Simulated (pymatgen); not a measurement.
# The Debye–Waller factor in a powder pattern: AgBr

AgBr, monoclinic, space group P2₁/m (No. 11), a = 4.112 Å, b = 4.155 Å, c = 5.846 Å and β = 91.1° (computed by DFT). The lines were computed for X-rays of 0.4138 Å by kinematic theory, once with the atoms at rest and then with B factors that average 0.68 Å², 1.35 Å² and 2.70 Å². Each pattern is scaled to its strongest line; the right panel compares each line with its height for atoms at rest, relative to the line at the lowest angle.

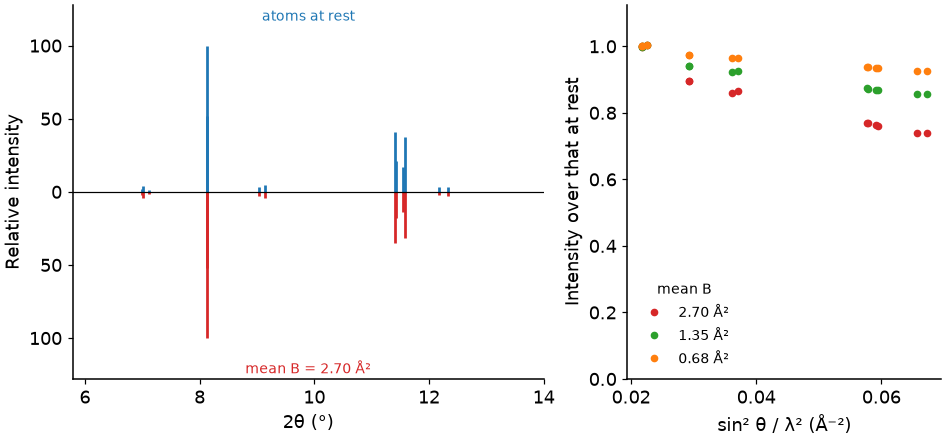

Thermal motion leaves every line where it is and weakens it by exp(−2B sin² θ/λ²), the more the higher the angle. (201) at 12.33°, the line at the highest angle that all runs share, keeps 74 % of its intensity when B averages 2.70 Å², measured against (101̄) at 6.99°. The formula with that mean B gives 78 %. The difference comes from the atoms' unlike B factors, which weigh differently in each line. AgBr normally takes another structure (Fm3̄m).

Wall times of the underlying runs (pymatgen, X-ray powder pattern, AgBr): 4 runs, 1.5 s each, on 1 thread of Arm Neoverse V1, shared host.
